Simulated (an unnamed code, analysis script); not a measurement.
# Energy of TiAu against its magnetic moment

TiAu in the orthorhombic space group Pmma, a = 4.615 Å, b = 2.955 Å and c = 4.948 Å. The total spin moment was held at a series of values (the cell holds 4 atoms), calculated in the unnamed code with the PBE functional (a plane-wave cutoff of 420 eV and 9 × 13 × 8 k-points). The second plot shows the slope dE/dM, which is the magnetic field needed to hold each moment. Energies count from the state without a moment.

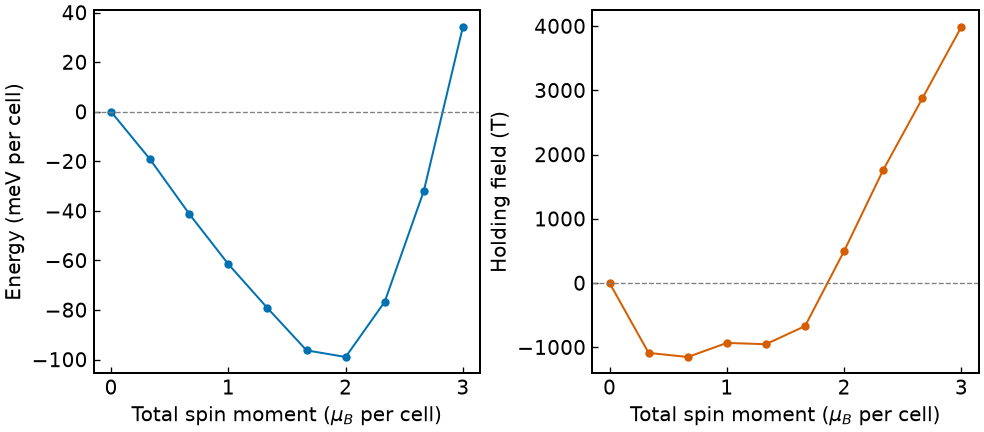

The curve falls from the start: without spin the crystal is unstable towards a moment, as by Stoner's criterion. A run with a free moment settles at 1.88 μB per cell, where the slope vanishes. The lowest point of the curve is 99.0 meV below the state without spin. Holding 3.00 μB would take about 4000 T. Only uniform moments are compared here, while the real crystal is an antiferromagnet below about 36 K (arXiv:1409.0811). The cell is a computed one from the Materials Project, not a measured one.

Measured cost of this study's runs, whether or not they are used above (unnamed code, TiAu, 4 atoms, k-mesh 9×13×8, cutoff 420 eV), on shared hosts:

| run | level | hardware | runs | wall time |
| --- | --- | --- | --- | --- |
| SCF, from a saved state | PBE, spin-polarised | 2 threads of Arm Neoverse V2 | 1 | 16 s |
| SCF | PBE | 1 thread of Arm Neoverse V2 | 2 | 13 s each |
| SCF | PBE, spin-polarised | 1 thread of Arm Neoverse V2 | 13 | 49 to 66 s each |

Each time is that of one step. Some steps read the files of earlier runs, which need not all be listed here.
